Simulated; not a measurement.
## Geometry relaxation of AlGa2N3

System: AlGa2N3 (P3m1, 6 atoms in the cell).
Method: DFT PBE, scalar-relativistic, plane waves, PAW, no spin polarisation.

The structure was made by a generator, so it may or may not be a known phase. Figures and captions count atoms from 1; the log counts them from 0 in places.

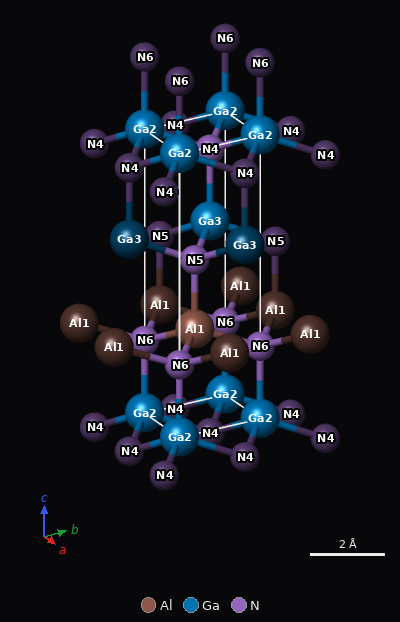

Fig. 1: The structure as given in the input (ball-and-stick view of the cell of the calculation, seen slightly off an axis; neighbours outside the cell are drawn fainter; atoms are numbered from 1 in the order of the input). An atom can appear more than once, as a periodic image. Near neighbours in the periodic cell (some may lie outside the picture): Al has 4 N at 1.94 to 1.97 Å; Ga has 4 N at 1.99 to 2.02 Å; N has 4 Ga at 1.99 to 2.01 Å; N has 1 Al at 1.94 Å and 3 Ga at 2.00 Å; N has 3 Al at 1.97 Å and 1 Ga at 2.02 Å.

Input file
```yaml
crystal:
  lattice:
    - [3.2442396949, 0.0, 0.0]
    - [-1.6221198474, 2.8095939918, 0.0]
    - [0.0, 0.0, 7.9489649144]
  atoms:
    - { symbol: Al, position: [0.6666666667, 0.3333333333, 0.3331778737] }
    - { symbol: Ga, position: [0.0, 0.0, 0.0026730756] }
    - { symbol: Ga, position: [0.3333333333, 0.6666666667, 0.6640739965] }
    - { symbol: "N", position: [0.3333333333, 0.6666666667, 0.9163249144] }
    - { symbol: "N", position: [0.6666666667, 0.3333333333, 0.5768100387] }
    - { symbol: "N", position: [0.0, 0.0, 0.2569401011] }
basis:
  ecutwfc: 420
kpoints:
  mp_grid: { grid: [12, 12, 4] }
hamiltonian:
  xc: pbe
scf:
  occupations: { method: gaussian, width: 0.02 }
output:
  forces: true
  stress: true
  eigenvalues: true
  write_density: true
  write_potential: true
  elf: true
  volumetric_format: npy
relax:
  adjacent_minimum: "off"
  f_tol: 0.01
  max_steps: 30
  cell: { stress_tol: 0.1, fix: [volume] }
```

Hardware: 1 thread of Intel Xeon @ 2.50GHz (Skylake/Cascade Lake), 189 GiB of memory available, shared host.

Command:
```bash
dft run input.yaml --threads 1 --pin off --max-ram 2560MiB --backend cpu --events-out ev --progress --plain --runs-dir out
```

Log
```
Engine: dft, x86_64-unknown-linux-gnu
Pseudopotentials: kind: paw
Pseudopotential: Al, paw, valence charge 3, recommended cutoff 420 eV (normal), Al.paw
Pseudopotential: Ga, paw, valence charge 13, recommended cutoff 420 eV (normal), Ga.paw
Pseudopotential: N, paw, valence charge 5, recommended cutoff 420 eV (normal), N.paw
Functional definition: PBE
  parameter kappa = 0.804
  parameter beta = 0.06672455060314922
  exchange = pbe_x(kappa = kappa, mu = beta*pi^2/3)
  correlation = pbe_c(beta = beta)
Crystal: 6 atoms, lattice volume = 72.455 Å³
Basis set: ecut = 420 eV, 1407 PW (Γ), exchange–correlation on 48×48×108 points (8 copies of the dense FFT grid, shifted against one another)
Bands: 28, of which v1, the nominal top of the filled ones, is band 22 counted from 1 (21 counted from 0)
Symmetry: 6 space group operations
Space group: P3m1 (ITA 156), of the structure as read, at distance tolerance 4.2e-5 Å
k-points: 69 of 576 (time reversal used)
Non-local potential: Al, projectors of the file, l = 0: 2, l = 1: 2, l = 2: 1
Non-local potential: Ga, projectors of the file, l = 0: 2, l = 1: 2, l = 2: 3, l = 3: 1
Non-local potential: N, projectors of the file, l = 0: 2, l = 1: 2, l = 2: 1
PAW form: soft (Blöchl's): semilocal exchange-correlation on the pseudo side does not see the compensation charge
PAW one-centre angular grid: Al, 110 points (default); XC on 64 Gauss nodes
PAW one-centre angular grid: Ga, 590 points (default); XC on 64 Gauss nodes
PAW one-centre angular grid: N, 110 points (default); XC on 64 Gauss nodes
Initial density: superposition of atomic densities (neutral atoms: chi_scale 0, normalization atom), corrected by the library's trained network
Initial wavefunctions: pseudopotential atomic-orbital guess
Functional: x = pbe(κ = 0.804, μ = 0.2195149727645171), c = pbe(β = 0.06672455060314922)
SCF iter   1: F=—  HF=-9259.867590 eV  |F-HF|=—  |Δ(HF+E_count)|=         —  Δρ=1.23e-3  dr2=3.07e-3  ethr=1.77e-3  ⟨swp⟩=6.2  Hψ=8222  notcnv=0
preconditioner: auto → Resta (q_TF=auto, 2.511 Å⁻¹)  ε∞=4.5  [insulator: Δε(μ)=1.767 eV  Ē_g=15.433 eV  σ=0.020 eV  W_gap=1.00  n_scr=24 (ndim 8)  ℏωp=28.9 eV  f_vac=0.000  D(μ)=0.00/eV (n_scr^D=0)  ε∞_Penn≈4.5]
SCF iter   2: F=—  HF=-9259.867795 eV  |F-HF|=—  |Δ(HF+E_count)|=   2.05e-4  Δρ=6.49e-4  dr2=1.10e-3  ethr=6.97e-6  ⟨swp⟩=2.2  Hψ=3446  notcnv=0  defer=24
SCF iter   3: F=—  HF=-9259.867665 eV  |F-HF|=—  |Δ(HF+E_count)|=   1.30e-4  Δρ=2.59e-4  dr2=9.37e-5  ethr=2.49e-6  ⟨swp⟩=3.0  Hψ=3621  notcnv=0  defer=24
SCF iter   4: F=—  HF=-9259.867562 eV  |F-HF|=—  |Δ(HF+E_count)|=   1.03e-4  Δρ=1.18e-4  dr2=1.43e-5  ethr=2.13e-7  ⟨swp⟩=2.0  Hψ=3349  notcnv=0  defer=24
SCF iter   5: F=—  HF=-9259.867554 eV  |F-HF|=—  |Δ(HF+E_count)|=   8.06e-6  Δρ=3.84e-5  dr2=1.00e-6  ethr=3.24e-8  ⟨swp⟩=2.0  Hψ=3342  notcnv=0  defer=24
SCF iter   6: F=-9259.867554 eV  HF=-9259.867554 eV  |F-HF|=3.89e-8  |Δ(HF+E_count)|=   4.79e-7  Δρ=1.03e-5  dr2=7.37e-8  ethr=2.27e-10  ⟨swp⟩=9.6  Hψ=13487  notcnv=0
SCF 1 converged in 6 iterations: F = -9259.867554 eV  dr2 = 7.37e-8
  greatest PAW one-centre occupation: 0.995 electrons in one spin orbital (limit 2), on the Ga atom at site 2 (counted from 0), in its partial waves of l = 2
relax step   1: F+E_penalty+E_count = -9259.86755444 eV  Δ(F+E_penalty+E_count) = +0.000e0 eV  max|allowed force component| = 2.875e-2 eV/Å  Δτ_max = 0.0000 Å  P = -9.232 GPa  Ω = 72.455 Å³  fix = [volume]  reactions: volume -9.232 GPa  (6 SCF iters, dr2 threshold 1.00e-7 eV, accepted)
Initial density: handed on by an earlier stage of this run
Initial wavefunctions: those handed on with the density
iter 1 solved again at ethr=1.26e-8 eV; its pass at ethr=3.10e-3 eV (dr2=5.55e-6 eV) is discarded
SCF iter   1: F=—  HF=-9259.867659 eV  |F-HF|=—  |Δ(HF+E_count)|=         —  Δρ=1.21e-4  dr2=5.69e-6  ethr=1.26e-8  ⟨swp⟩=1.9  Hψ=7857  notcnv=0
preconditioner: auto → Resta (q_TF=auto, 2.511 Å⁻¹)  ε∞=4.5  [insulator: Δε(μ)=1.757 eV  Ē_g=15.431 eV  σ=0.020 eV  W_gap=1.00  n_scr=24 (ndim 8)  ℏωp=28.9 eV  f_vac=0.000  D(μ)=0.00/eV (n_scr^D=0)  ε∞_Penn≈4.5]
SCF iter   2: F=—  HF=-9259.867586 eV  |F-HF|=—  |Δ(HF+E_count)|=   7.35e-5  Δρ=5.74e-5  dr2=1.78e-6  ethr=1.26e-8  ⟨swp⟩=2.1  Hψ=2509  notcnv=0
SCF iter   3: F=—  HF=-9259.867585 eV  |F-HF|=—  |Δ(HF+E_count)|=   4.40e-7  Δρ=8.82e-6  dr2=1.71e-7  ethr=4.05e-9  ⟨swp⟩=2.1  Hψ=3204  notcnv=0
iter 4 did not close the SCF: its close was put off for the readings that it lacked (scf_convergence_deferred on its scf_iter line)
SCF iter   4: F=-9259.867585 eV  HF=-9259.867585 eV  |F-HF|=2.54e-8  |Δ(HF+E_count)|=   4.20e-8  Δρ=4.02e-6  dr2=2.35e-8  ethr=3.89e-10  ⟨swp⟩=2.0  Hψ=2921  notcnv=0
iter 5 did not close the SCF: its close was put off for the readings that it lacked (scf_convergence_deferred on its scf_iter line)
SCF iter   5: F=-9259.867585 eV  HF=-9259.867585 eV  |F-HF|=8.70e-9  |Δ(HF+E_count)|=   6.13e-9  Δρ=2.35e-6  dr2=3.11e-9  ethr=5.34e-11  ⟨swp⟩=2.0  Hψ=3428  notcnv=0
SCF iter   6: F=-9259.867585 eV  HF=-9259.867585 eV  |F-HF|=6.18e-11  |Δ(HF+E_count)|=   3.25e-9  Δρ=6.78e-7  dr2=3.50e-10  ethr=7.08e-12  ⟨swp⟩=4.4  Hψ=10401  notcnv=0
SCF 2 converged in 6 iterations: F = -9259.867585 eV  dr2 = 3.50e-10
relax step   2: F+E_penalty+E_count = -9259.86758526 eV  Δ(F+E_penalty+E_count) = -3.082e-5 eV  max|allowed force component| = 9.154e-3 eV/Å  Δτ_max = 0.0008 Å  P = -9.229 GPa  Ω = 72.455 Å³  fix = [volume]  reactions: volume -9.229 GPa  (6 SCF iters, dr2 threshold 5.17e-8 eV, accepted)
Initial wavefunctions: pseudopotential atomic-orbital guess (no wavefunctions were taken with the density)
iter 1 solved again at ethr=5.03e-8 eV; its pass at ethr=3.10e-3 eV (dr2=2.21e-5 eV) is discarded
SCF iter   1: F=—  HF=-9259.867657 eV  |F-HF|=—  |Δ(HF+E_count)|=         —  Δρ=7.14e-6  dr2=2.91e-8  ethr=5.03e-8  ⟨swp⟩=3.0  Hψ=13461  notcnv=0
SCF iter   2: F=—  HF=-9259.867585 eV  |F-HF|=—  |Δ(HF+E_count)|=   7.19e-5  Δρ=3.59e-6  dr2=7.17e-9  ethr=6.61e-11  ⟨swp⟩=3.0  Hψ=3930  notcnv=0
SCF iter   3: F=—  HF=-9259.867585 eV  |F-HF|=—  |Δ(HF+E_count)|=  1.91e-10  Δρ=2.42e-6  dr2=3.27e-9  ethr=1.63e-11  ⟨swp⟩=1.0  Hψ=1932  notcnv=0
SCF iter   4: F=—  HF=-9259.867585 eV  |F-HF|=—  |Δ(HF+E_count)|=  4.18e-11  Δρ=1.11e-6  dr2=7.29e-10  ethr=7.44e-12  ⟨swp⟩=1.1  Hψ=1941  notcnv=0
SCF iter   5: F=—  HF=-9259.867585 eV  |F-HF|=—  |Δ(HF+E_count)|=  1.64e-11  Δρ=6.54e-7  dr2=2.51e-10  ethr=1.66e-12  ⟨swp⟩=2.8  Hψ=3249  notcnv=0
SCF iter   6: F=-9259.867585 eV  HF=-9259.867585 eV  |F-HF|=2.91e-11  |Δ(HF+E_count)|=  7.28e-12  Δρ=3.24e-7  dr2=6.69e-11  ethr=1.00e-12  ⟨swp⟩=5.1  Hψ=8235  notcnv=0
SCF 3 converged in 6 iterations: F = -9259.867585 eV  dr2 = 6.69e-11
relax step   3: F+E_penalty+E_count = -9259.86758526 eV  Δ(F+E_penalty+E_count) = -1.128e-10 eV  max|allowed force component| = 9.165e-3 eV/Å  Δτ_max = 0.0000 Å  P = -9.229 GPa  Ω = 72.455 Å³  fix = [volume]  reactions: volume -9.229 GPa  stress off target by 6.21e-3 GPa on what of the cell is left free  SCF on the basis re-selected at this cell (its energy is not comparable with the rows above)  (6 SCF iters)
```

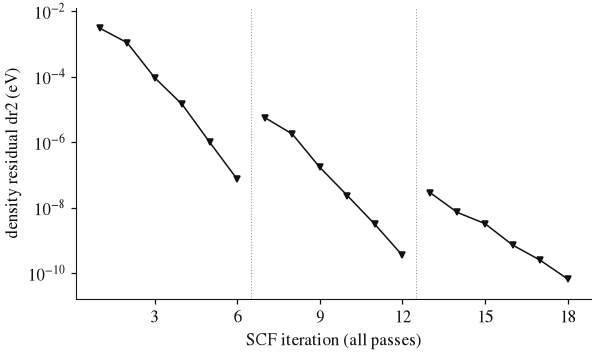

Fig. 2: Convergence of the self-consistent field: density residual dr2 against the SCF iteration. The dotted lines part the SCF passes of the relaxation: geometry steps, rejected trials and re-solves on a re-selected basis. The passes take 6, 6 and 6 iterations.

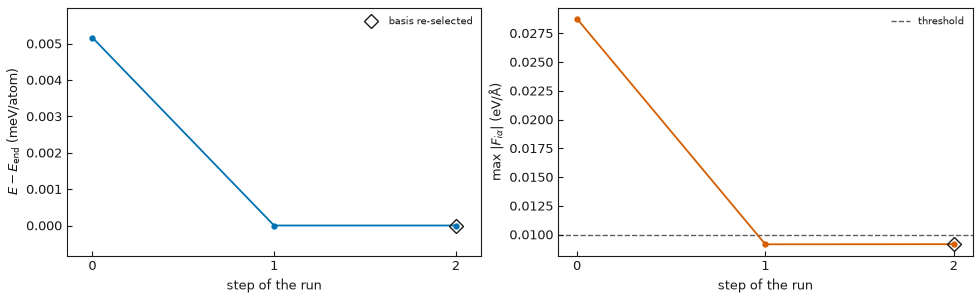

Fig. 3: Progress of the relaxation, step by step (the first geometry is step 0 here and step 1 in the log). Over 1 geometry step the energy falls by next to nothing (0.0 meV per atom). The largest force component goes from 0.029 to 0.0092 eV/Å. The pressure goes from −9.23 to −9.23 GPa. No atom moves by more than 0.005 Å. The cell doesn't change. The space group stays P3m1 (No. 156). A last SCF at the same geometry on a re-selected plane-wave basis shifts the energy by next to nothing (0.0 meV per atom). (Atoms are counted from 1 in the order of the input.)

```
basis re-selected at this cell: Δ(F+E_penalty+E_count) = -1.128e-10 eV, ΔP = +0.000 GPa vs the last step (what re-selecting the basis moved, of the pressure what is left beyond the Pulay correction that the steps carried, after the strain that the cell walked since its last selection, with what the two solves' SCF thresholds leave and, on support functions, any second-order correction that the steps lacked; it is no measure of the basis error at this ecutwfc). This SCF's stress stands 6.21e-3 GPa from its target on what of the cell is left free (relax.cell.stress_tol is 1.00e-1 GPa) and its largest allowed force component is 9.16e-3 eV/Å (relax.f_tol is 1.00e-2 eV/Å): within both
SCF converged after 6 iterations
Free energy (F): -9259.867585 eV
Harris-Foulkes:  -9259.867585 eV  (|F-HF|=2.91e-11)
Internal energy: -9259.867585 eV  (E = F + TS)
E sigma→0 (E₀):  -9259.867585 eV
Fermi energy:    8.690771 eV
--- Per-component energies (eV) ---
  E_band       = -49.980008
  E_kinetic    = 643.314569
  E_local      = -5002.493020  (includes V_loc(G=0)·N_el)
  E_nonlocal   = 1002.905451
  E_hartree    = 2288.014643
  E_xc         = -355.966131
  E_vxc        = -371.655297  (∫ρ·V_xc dr)
  E_paw        = -4835.337024  (= ΣΔE_a)
  E_vpaw       = -898.081395  (= ΣTr[D̂ρ^β])
  E_aug_tail   = 0.000202  (compensation charges beyond the density's cutoff)
  E_ewald      = -3000.306276
  E_smearing   = -0.000000  (= −TS)
  E_closure    = 0.000000  (closes the sum)
  Σ components = -9259.867585   (vs F -9259.867585, Δ=0.00e0)
--- Forces (eV/Å), atoms counted from 1 ---
  atom   1  Al     0.00000000     0.00000000     0.00825340
  atom   2  Ga     0.00000000     0.00000000    -0.00876076
  atom   3  Ga     0.00000000     0.00000000    -0.00529587
  atom   4  N     -0.00000000    -0.00000000     0.00827900
  atom   5  N     -0.00000000    -0.00000000    -0.00916140
  atom   6  N     -0.00000000    -0.00000000     0.00670615
  max |Σ_I F_I| component: 2.05e-5 eV/Å
--- Stress (GPa, compression-positive) ---
       -9.231797      -0.000000      -0.000000
       -0.000000      -9.231797       0.000000
        0.000000       0.000000      -9.222477
  P = ⅓ Tr σ = -9.2287 GPa (-92.287 kbar)
--- Band table (eV; the first three rows and the last of 69) ---
  k-point 0: bands = ["-7.3295", "-6.8271", "-6.3430", "-5.4996", "-5.4996", "-5.4478", "-5.4478", "-5.2795", "-5.2795", "-5.2401", "-5.2401", "-5.1092", "-4.6757", "2.5688", "3.1869", "6.8655", "6.8655", "7.3102", "7.3102", "7.7018", "7.8124", "7.8124", "9.5690", "12.0837", "12.8332", "16.1034", "16.5106", "17.8809"]
  k-point 1: bands = ["-7.2668", "-6.8943", "-6.3576", "-5.4997", "-5.4997", "-5.4478", "-5.4478", "-5.2795", "-5.2795", "-5.2668", "-5.2402", "-5.2402", "-4.4485", "1.8683", "4.1915", "6.8464", "6.8464", "6.9695", "7.3637", "7.3637", "7.7736", "7.7736", "10.1839", "11.8359", "12.8186", "16.1500", "16.6347", "17.8697"]
  k-point 2: bands = ["-7.1540", "-7.0139", "-6.3706", "-5.4997", "-5.4997", "-5.4478", "-5.4478", "-5.3592", "-5.2794", "-5.2794", "-5.2402", "-5.2402", "-4.2829", "1.5052", "5.2801", "5.9435", "6.8298", "6.8298", "7.4255", "7.4255", "7.7256", "7.7256", "10.9691", "11.2871", "12.8061", "16.1876", "16.8800", "17.5260"]
  k-point 68: bands = ["-6.6965", "-6.5055", "-5.8423", "-5.4296", "-5.3756", "-5.3631", "-5.3099", "-5.2869", "-5.2667", "-5.2617", "-4.4585", "-3.6387", "-3.5155", "2.2180", "2.2356", "3.0072", "4.4227", "4.4524", "4.7135", "5.6908", "5.7879", "5.7989", "13.8391", "13.8761", "14.2197", "14.7912", "14.8489", "16.4080"]
--- Relaxed structure (2 steps of the walk, 2 accepted, 1 SCFs on fresh bases) ---
  F+E_penalty+E_count = -9259.86758526 eV   max|allowed force component| = 9.165e-3 eV/Å   (the final SCF, on the basis selected at the relaxed cell)
  cell:  # Å, volume = 72.4548 Å³
    - [3.2442175528499497, -2.8867402024236326e-11, -1.2512027865318629e-21]
    - [-1.6221087763999753, 2.809574816185875, 1.441351515105794e-21]
    - [-3.0656696132594034e-21, 2.3079381278871114e-21, 7.949073419584708]
  atoms:
    - { symbol: Al, position: [0.6666666666666666, 0.33333333333333337, 0.3332737967114915] }
    - { symbol: Ga, position: [7.502479344428999e-21, -1.3999817047856556e-20, 0.0025751925271595955] }
    - { symbol: Ga, position: [0.33333333333333337, 0.6666666666666666, 0.6640546639203585] }
    - { symbol: N, position: [0.33333333333333337, 0.6666666666666666, 0.9163472366021307] }
    - { symbol: N, position: [0.6666666666666666, 0.33333333333333337, 0.5768161884339462] }
    - { symbol: N, position: [5.502740313668431e-22, -1.026825321557404e-21, 0.25693292180491334] }
```

Trajectory as extended XYZ (Å, eV, eV/Å), 3 frames, from step=1 to step=3
```
6
Lattice="3.2442 0.0000 0.0000 -1.6221 2.8096 0.0000 0.0000 0.0000 7.9490" Properties=species:S:1:pos:R:3:forces:R:3 step=1 energy=-9259.86755 pressure_GPa=-9.23
Al    1.6221    0.9365    2.6484    0.0000   0.0000   0.0288
Ga    0.0000    0.0000    0.0212    0.0000   0.0000  -0.0268
Ga    0.0000    1.8731    5.2787    0.0000   0.0000  -0.0100
N     0.0000    1.8731    7.2838    0.0000   0.0000   0.0196
N     1.6221    0.9365    4.5850    0.0000   0.0000  -0.0152
N     0.0000    0.0000    2.0424    0.0000   0.0000   0.0037
6
Lattice="3.2442 0.0000 0.0000 -1.6221 2.8096 0.0000 0.0000 0.0000 7.9491" Properties=species:S:1:pos:R:3:forces:R:3 step=2 energy=-9259.86758 pressure_GPa=-9.23
Al    1.6221    0.9365    2.6492    0.0000   0.0000   0.0083
Ga    0.0000    0.0000    0.0205    0.0000   0.0000  -0.0088
Ga    0.0000    1.8731    5.2786    0.0000   0.0000  -0.0053
N     0.0000    1.8731    7.2841    0.0000   0.0000   0.0083
N     1.6221    0.9365    4.5852    0.0000   0.0000  -0.0092
N     0.0000    0.0000    2.0424    0.0000   0.0000   0.0067
6
Lattice="3.2442 0.0000 0.0000 -1.6221 2.8096 0.0000 0.0000 0.0000 7.9491" Properties=species:S:1:pos:R:3:forces:R:3 step=3 energy=-9259.86758 pressure_GPa=-9.23
Al    1.6221    0.9365    2.6492    0.0000   0.0000   0.0083
Ga    0.0000    0.0000    0.0205    0.0000   0.0000  -0.0088
Ga    0.0000    1.8731    5.2786    0.0000   0.0000  -0.0053
N     0.0000    1.8731    7.2841    0.0000   0.0000   0.0083
N     1.6221    0.9365    4.5852    0.0000   0.0000  -0.0092
N     0.0000    0.0000    2.0424    0.0000   0.0000   0.0067
```

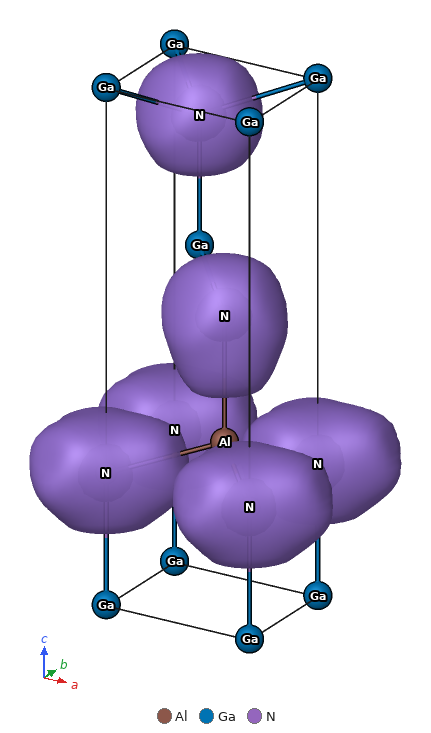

Fig. 4: Isosurface of the ELF at 0.65 (purple), seen slightly off an axis. Only the valence region is drawn (cores and ρ < 0.01 e/Å³ removed). Sticks mark near contacts. The outline is the cell set on symmetry axes. Values along the shortest contacts: Ga–N (1.99 Å): the ELF is about 0.45 at the midpoint. Core electrons are frozen (PAW), so the fields are smoothed inside the atomic spheres.

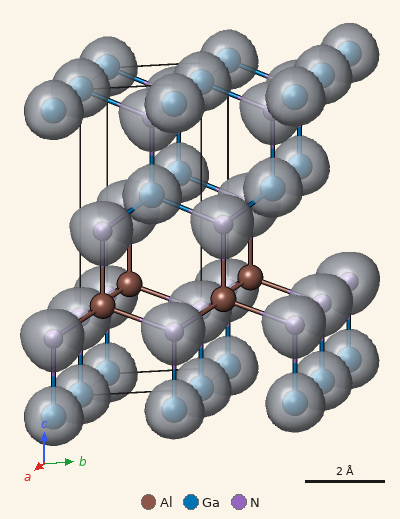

Fig. 5: Isosurface of the valence charge density (pseudo) at 0.8 e/Å³ (grey), seen slightly off an axis. Sticks mark near contacts. The outline is the cell set on symmetry axes. At this value the density breaks into separate islands; it holds about 70 % of the electrons treated as valence (semicore included). It is pinched off along the Al–N (1.94 Å) and Ga–N (1.99 Å) contacts. On the grid the lowest density along these lines, outside the cores, is 0.54 e/Å³ (Al–N, 1.94 Å) and 0.67 e/Å³ (Ga–N, 1.99 Å).

Summary

- outcome: converged
- space group (tolerance 0.01 Å): P3m1 (156)
- electrons treated: 44
- free energy: −9259.8676 eV
- Fermi energy: 8.691 eV
- gap on the k-point mesh: 1.76 eV
- pressure: −9.23 GPa
- final volume: 72.45 Å³
- largest force (length of the vector) at the end: 0.009 eV/Å
- final cell: a = 3.244 Å, b = 3.244 Å, c = 7.949 Å, α = 90.00°, β = 90.00°, γ = 120.00°
- wall time: 65 s
- peak memory: 0.43 GiB

Notes

The cell is under a tension of 9.2 GPa at this level, so it is not at its equilibrium volume.
